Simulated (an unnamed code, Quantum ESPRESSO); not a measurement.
# AgBr (Fm-3m): zone-centre phonons, part 2 of 3

Aim: the zone-centre modes of AgBr (Fm-3m).

Quantum ESPRESSO 7.5; DFT LDA, scalar-relativistic, plane waves, JTH PAW pseudopotentials.

So far. Step 2 (A first look): A gap of 0.37 eV opens on this mesh, so the crystal is taken as an insulator; the start stands at -4.2 GPa. Step 4 (Ground state): The cell stands at 0.032 GPa, close enough for phonons. The relaxed cell has a = 5.584 Å (conventional setting).

The database entry behind the starting cell differs from later determinations by our own check (about 0.6 % short of the room-temperature cell), so it need not match the best structure at ambient conditions.

## 5. Zone-centre response

At q = 0 one unit cell holds all displacements; symmetry groups them into irreducible representations that are solved one by one. The response to a field gives ε∞ and the Born charges, which polar modes need.

Contents of ph.in:

```
phonons
&INPUTPH
  prefix = 'x'
  outdir = './tmp'
  fildyn = 'g.dyn'
  tr2_ph = 1.0d-18
  epsil  = .true.
/
0.000000000 0.000000000 0.000000000
```

Launch:

```
$ OMP_NUM_THREADS=1 mpirun -n 4 ph.x -nk 4 -in ph.in > ph.out
```

Output:

```text
[banners, grids, parts of the stress and lines that vanish by symmetry left out]
[banner, memory and clock lines left out]
Program PHONON v.7.5

     ./tmp/x.save/

     file Ag.upf: wavefunction(s)  0S 5P 0P 4D 0D renormalized
     file Br.upf: wavefunction(s)  4S 0S 4P 0P renormalized

     IMPORTANT: XC functional enforced from input :
     Exchange-correlation= PW
                           (   1   4   0   0   0   0   0)
     Any further DFT definition will be discarded
     Please, verify this is what you really want

     G-vector sticks info

     Check: negative core charge=   -0.000009

     negative rho (up, down):  7.420E-06 0.000E+00
     Reading collected, re-writing distributed wavefunctions in ./tmp/

     Number and degeneracy of irreps per q-point
       N         xq(1)         xq(2)         xq(3)   N irreps
       1   0.000000000   0.000000000   0.000000000       2
        3   3

     Calculation of q =    0.0000000   0.0000000   0.0000000

     phonons

     bravais-lattice index     =            0
     lattice parameter (alat)  =       7.4617  a.u.
     unit-cell volume          =     293.7591 (a.u.)^3
     number of atoms/cell      =            2
     number of atomic types    =            2
     kinetic-energy cut-off    =      40.0000  Ry
     charge density cut-off    =     200.0000  Ry
     convergence threshold     =      1.0E-18
     beta                      =       0.7000
     number of iterations used =            4
     Exchange-correlation= PW
                           (   1   4   0   0   0   0   0)

     celldm(1)=    7.46166  celldm(2)=    0.00000  celldm(3)=    0.00000
     celldm(4)=    0.00000  celldm(5)=    0.00000  celldm(6)=    0.00000

     crystal axes: (cart. coord. in units of alat)
               a(1) = ( -0.7071  0.0000  0.7071 )
               a(2) = (  0.0000  0.7071  0.7071 )
               a(3) = ( -0.7071  0.7071  0.0000 )

     reciprocal axes: (cart. coord. in units 2 pi/alat)
               b(1) = ( -0.7071 -0.7071  0.7071 )
               b(2) = (  0.7071  0.7071  0.7071 )
               b(3) = ( -0.7071  0.7071 -0.7071 )

     Atoms inside the unit cell:

     Cartesian axes

     site n.  atom      mass           positions (alat units)
        1  Ag    107.8682   tau(    1) = (    0.00000    0.00000    0.00000  )
        2  Br     79.9040   tau(    2) = (   -0.70711    0.70711    0.70711  )

     Computing dynamical matrix for
                    q = (   0.0000000   0.0000000   0.0000000 )

     49 Sym.Ops. (with q -> -q+G )

     G cutoff =  282.0598  (  14163 G-vectors)     FFT grid: ( 36, 36, 36)
     G cutoff =  225.6478  (   9985 G-vectors)  smooth grid: ( 32, 32, 32)
     number of k points=    72
                       cart. coord. in units 2pi/alat
        k(    1) = (   0.0000000   0.0000000   0.0000000), wk =   0.0011574
        k(    2) = (  -0.0589256   0.0589256  -0.0589256), wk =   0.0092593
        k(    3) = (  -0.1178511   0.1178511  -0.1178511), wk =   0.0092593
        [... further k-points left out ...]

     PseudoPot. # 1 for Ag read from file:
     ./pseudo/Ag.upf
     Pseudo is Projector augmented-wave + core cor, Zval = 11.0
     Shape of augmentation charge: BESSEL
     Using radial grid of 1085 points,  6 beta functions with:
                l(1) =   0
                l(2) =   0
                l(3) =   1
                l(4) =   1
                l(5) =   2
                l(6) =   2
     Q(r) pseudized with 0 coefficients

     PseudoPot. # 2 for Br read from file:
     ./pseudo/Br.upf
     Pseudo is Projector augmented-wave + core cor, Zval =  7.0
     Shape of augmentation charge: BESSEL
     Using radial grid of 1062 points,  4 beta functions with:
                l(1) =   0
                l(2) =   0
                l(3) =   1
                l(4) =   1
     Q(r) pseudized with 0 coefficients

     Mode symmetry, O_h (m-3m)  point group:

     Electric field:
     Dielectric constant
     Born effective charges as d Force / d E

     Atomic displacements:
     There are    2 irreducible representations

     Representation     1      3 modes -  To be done

     Representation     2      3 modes -  To be done

     Alpha used in Ewald sum =   2.0000

     negative rho (up, down):  7.420E-06 0.000E+00

     Electric Fields Calculation

      thresh= 1.000E-02 alpha_mix =  0.700 |ddv_scf|^2 =  1.652E-07

      thresh= 4.065E-05 alpha_mix =  0.700 |ddv_scf|^2 =  1.416E-08

      thresh= 1.190E-05 alpha_mix =  0.700 |ddv_scf|^2 =  2.144E-10

      thresh= 1.464E-06 alpha_mix =  0.700 |ddv_scf|^2 =  6.191E-12

      thresh= 2.488E-07 alpha_mix =  0.700 |ddv_scf|^2 =  8.599E-14

      thresh= 2.932E-08 alpha_mix =  0.700 |ddv_scf|^2 =  8.390E-17

      thresh= 9.160E-10 alpha_mix =  0.700 |ddv_scf|^2 =  5.968E-18

      thresh= 2.443E-10 alpha_mix =  0.700 |ddv_scf|^2 =  1.035E-20

     End of electric fields calculation

          Dielectric constant in cartesian axis

          (       6.877139565      -0.000000000       0.000000000 )
          (      -0.000000000       6.877139565       0.000000000 )
          (       0.000000000       0.000000000       6.877139565 )

          Effective charges (d Force / dE) in cartesian axis without acoustic sum rule applied (asr)

           atom    1  Ag    Mean Z*:        1.50656
      Ex  (        1.50656       -0.00000        0.00000 )
      Ey  (       -0.00000        1.50656       -0.00000 )
      Ez  (        0.00000       -0.00000        1.50656 )
           atom    2  Br    Mean Z*:       -1.50668
      Ex  (       -1.50668       -0.00000        0.00000 )
      Ey  (       -0.00000       -1.50668       -0.00000 )
      Ez  (        0.00000       -0.00000       -1.50668 )

          Effective charges Sum: Mean:       -0.00012
             -0.00012       -0.00000        0.00000
             -0.00000       -0.00012       -0.00000
              0.00000       -0.00000       -0.00012

          Effective charges (d Force / dE) in cartesian axis with asr applied:
           atom    1  Ag    Mean Z*:        1.50662
      E*x (        1.50662        0.00000       -0.00000 )
      E*y (        0.00000        1.50662        0.00000 )
      E*z (       -0.00000       -0.00000        1.50662 )
           atom    2  Br    Mean Z*:       -1.50662
      E*x (       -1.50662       -0.00000        0.00000 )
      E*y (       -0.00000       -1.50662       -0.00000 )
      E*z (        0.00000        0.00000       -1.50662 )

     Representation #   1 modes #   1   2   3

     Self-consistent Calculation

      thresh= 1.000E-02 alpha_mix =  0.700 |ddv_scf|^2 =  2.309E-07

      thresh= 4.805E-05 alpha_mix =  0.700 |ddv_scf|^2 =  2.178E-08

      thresh= 1.476E-05 alpha_mix =  0.700 |ddv_scf|^2 =  2.349E-10

      thresh= 1.533E-06 alpha_mix =  0.700 |ddv_scf|^2 =  6.619E-13

      thresh= 8.136E-08 alpha_mix =  0.700 |ddv_scf|^2 =  3.873E-15

      thresh= 6.223E-09 alpha_mix =  0.700 |ddv_scf|^2 =  1.640E-16

[...]
End of self-consistent calculation

     Convergence has been achieved

     Representation #   2 modes #   4   5   6

     Self-consistent Calculation

[...]
thresh= 1.172E-04 alpha_mix =  0.700 |ddv_scf|^2 =  8.216E-08

      thresh= 2.866E-05 alpha_mix =  0.700 |ddv_scf|^2 =  8.202E-10

      thresh= 2.864E-06 alpha_mix =  0.700 |ddv_scf|^2 =  5.537E-12

      thresh= 2.353E-07 alpha_mix =  0.700 |ddv_scf|^2 =  7.269E-14

      thresh= 2.696E-08 alpha_mix =  0.700 |ddv_scf|^2 =  6.888E-17

      thresh= 8.299E-10 alpha_mix =  0.700 |ddv_scf|^2 =  2.920E-18

      thresh= 1.709E-10 alpha_mix =  0.700 |ddv_scf|^2 =  4.243E-21

     End of self-consistent calculation

     Convergence has been achieved

     Number of q in the star =    1
     List of q in the star:
          1   0.000000000   0.000000000   0.000000000

          Dielectric constant in cartesian axis

          (       6.877139565      -0.000000000       0.000000000 )
          (      -0.000000000       6.877139565       0.000000000 )
          (       0.000000000       0.000000000       6.877139565 )

          Effective charges (d Force / dE) in cartesian axis without acoustic sum rule applied (asr)

           atom    1  Ag    Mean Z*:        1.50656
      Ex  (        1.50656       -0.00000        0.00000 )
      Ey  (       -0.00000        1.50656       -0.00000 )
      Ez  (        0.00000       -0.00000        1.50656 )
           atom    2  Br    Mean Z*:       -1.50668
      Ex  (       -1.50668       -0.00000        0.00000 )
      Ey  (       -0.00000       -1.50668       -0.00000 )
      Ez  (        0.00000       -0.00000       -1.50668 )

          Effective charges Sum: Mean:       -0.00012
             -0.00012       -0.00000        0.00000
             -0.00000       -0.00012       -0.00000
              0.00000       -0.00000       -0.00012

          Effective charges (d Force / dE) in cartesian axis with asr applied:
           atom    1  Ag    Mean Z*:        1.50662
      E*x (        1.50662        0.00000       -0.00000 )
      E*y (        0.00000        1.50662        0.00000 )
      E*z (       -0.00000       -0.00000        1.50662 )
           atom    2  Br    Mean Z*:       -1.50662
      E*x (       -1.50662       -0.00000        0.00000 )
      E*y (       -0.00000       -1.50662       -0.00000 )
      E*z (        0.00000        0.00000       -1.50662 )

     Diagonalizing the dynamical matrix

     q = (    0.000000000   0.000000000   0.000000000 )

 **************************************************************************
     freq (    1) =       0.033461 [THz] =       1.116123 [cm-1]
     freq (    2) =       0.033461 [THz] =       1.116123 [cm-1]
     freq (    3) =       0.033461 [THz] =       1.116123 [cm-1]
     freq (    4) =       2.925757 [THz] =      97.592732 [cm-1]
     freq (    5) =       2.925757 [THz] =      97.592732 [cm-1]
     freq (    6) =       2.925757 [THz] =      97.592732 [cm-1]
 **************************************************************************

     Mode symmetry, O_h (m-3m)  point group:

     freq (   1-   3) =          1.1  [cm-1]   --> T_1u G_15  G_4- I
     freq (   4-   6) =         97.6  [cm-1]   --> T_1u G_15  G_4- I
```

Read from the output:

* miss of the charge sum rule: 1.20e-4 e
* largest acoustic frequency at the zone centre before the sum rule: 1.12 cm⁻¹
* highest optical zone-centre mode (no LO-TO term): 97.59 cm⁻¹
* lowest optical zone-centre mode: 97.59 cm⁻¹
* mean high-frequency dielectric constant: 6.877
* largest Born charge in size (third of the trace): 1.507 e

Born charge (rows field, columns displacement), before the sum rule (e), principal values of the symmetric part by kind of site:

```csv
atom,atoms with these values,low,middle,high,mean
Ag1,1,1.51,1.51,1.51,1.51
Br2,1,-1.51,-1.51,-1.51,-1.51
```

In full for Br2:

```
-1.51  0.00  0.00
 0.00 -1.51  0.00
 0.00  0.00 -1.51
```

High-frequency dielectric tensor:

```
6.88 0.00 0.00
0.00 6.88 0.00
0.00 0.00 6.88
```

The acoustic modes at Γ come out as far as 1.1 cm⁻¹ from zero, where they should vanish, a small numerical error; the Born charges miss their sum rule by 1.2e-4 e, which is good.

## 6. Modes with the sum rule

A rigid shift of the crystal must cost nothing, but grids and finite bases break this; the acoustic sum rule is imposed before the matrix is diagonalised again. With Born charges the intensities follow, and the static dielectric tensor.

Contents of dynmat.in:

```
&INPUT
  fildyn = 'g.dyn'
  asr    = 'simple'
  fileig = 'dynmat.eig'
  lperm  = .true.
/
```

Launch:

```
$ dynmat.x -in dynmat.in > dynmat.out
```

Output:

```text
[banner, memory and clock lines left out]
Program DYNMAT v.7.5

     Reading Dynamical Matrix from file g.dyn
     ...Force constants read
     ...epsilon and Z* read
     A direction for q was not specified:TO-LO splitting will be absent

     Polarizability (A^3 units)
     multiply by 0.337947 for Clausius-Mossotti correction
        20.358741   -0.000000    0.000000
        -0.000000   20.358741    0.000000
         0.000000    0.000000   20.358741

     IR activities are in (D/A)^2/amu units

# mode   [cm-1]    [THz]      IR
    1     -0.00   -0.0000    0.0000
    2     -0.00   -0.0000    0.0000
    3     -0.00   -0.0000    0.0000
    4     97.59    2.9256    1.1409
    5     97.59    2.9256    1.1409
    6     97.59    2.9256    1.1409

Electronic dielectric permittivity tensor (relative, adimensional)
         6.877140   -0.000000    0.000000
        -0.000000    6.877140    0.000000
         0.000000    0.000000    6.877140

 ... with zone-center polar mode contributions
        12.746659    0.000000    0.000000
         0.000000   12.746659    0.000000
         0.000000    0.000000   12.746659
```

Read from the output:

| Item | Value |
| --- | --- |
| mean static dielectric constant | 12.75 |

Unit eigenvectors of the mass-weighted matrix after the sum rule; no LO-TO term. Modes at Γ, with each element's share of the kinetic energy:

```csv
mode,frequency (cm⁻¹),symmetry,Ag %,Br %
1,0.0,acoustic,57,43
2,0.0,acoustic,57,43
3,0.0,acoustic,57,43
4,97.6,T1u,43,57
5,97.6,T1u,43,57
6,97.6,T1u,43,57
```

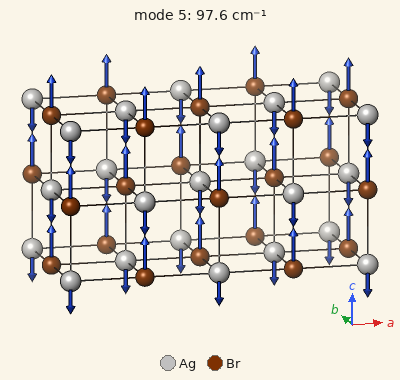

Displacement patterns of mode 5 at Γ; arrows are exaggerated. 2×1×1 conventional cells are drawn. Some periodic images of atoms are drawn too.

Degenerate modes summed, no LO-TO term. Infrared lines, with heights relative to the strongest:

| position (cm⁻¹) | lines merged | label | IR intensity, relative |
| --- | --- | --- | --- |
| 98 | 3 | T1u | 100 |

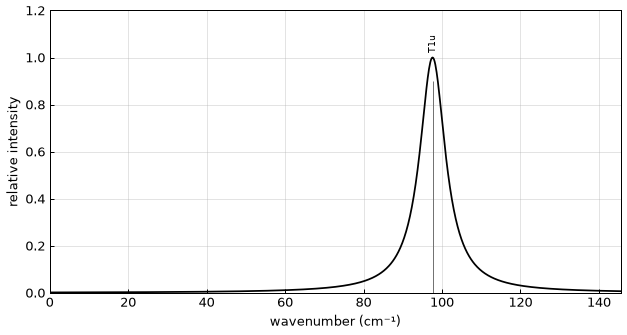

The infrared spectrum, broadened with Lorentzians of width 8 cm⁻¹; bars mark the lines.

Static dielectric tensor (ions relaxed, fixed cell):

```
12.75  0.00  0.00
 0.00 12.75  0.00
 0.00  0.00 12.75
```

The rule moves no optical mode by more than 0.1 cm⁻¹.

## 7. Modes along a direction of q (1 0 0)

A longitudinal polar mode sets up a macroscopic field that stiffens it; the term hangs on the direction from which q goes to zero.

Contents of dynmat.in:

```
&INPUT
  fildyn = 'g.dyn'
  asr    = 'simple'
  fileig = 'dynmat.eig'
  q(1)   = 1.0
  q(2)   = 0.0
  q(3)   = 0.0
/
```

Launch:

```
$ dynmat.x -in dynmat.in > dynmat.out
```

Output:

```text
[banner, memory and clock lines left out]
Program DYNMAT v.7.5

     Reading Dynamical Matrix from file g.dyn
     ...Force constants read
     ...epsilon and Z* read

     Polarizability (A^3 units)
     multiply by 0.337947 for Clausius-Mossotti correction
        20.358741   -0.000000    0.000000
        -0.000000   20.358741    0.000000
         0.000000    0.000000   20.358741

     IR activities are in (D/A)^2/amu units

# mode   [cm-1]    [THz]      IR
    1     -0.00   -0.0000    0.0000
    2      0.00    0.0000    0.0000
    3      0.00    0.0000    0.0000
    4     97.59    2.9256    1.1409
    5     97.59    2.9256    1.1409
    6    132.86    3.9830    1.1409
```

Numbers from this step:

```
highest mode moved by the LO-TO term : 132.9 cm⁻¹
```

Zone-centre frequencies as printed; negative means imaginary. Modes:

```
mode  frequency (cm⁻¹)
   1                 0
   2                 0
   3                 0
   4             97.59
   5             97.59
   6             132.9
```

The field moves one mode, from 98 to 133 cm⁻¹; the others stay.

(Part 2 of 3 ends here.)

[Host names and launcher messages were left out of these logs when they were recorded.]

[Logs are printed without paths, hosts, clocks, repeated set-up lines and the standing remarks that a program may print on its own settings, such as how far it seeks lower states.]

[Hosts, paths, dates, database ids (printed as entryN), source tags and the programs' standing remarks are cut or masked in the printed files.]
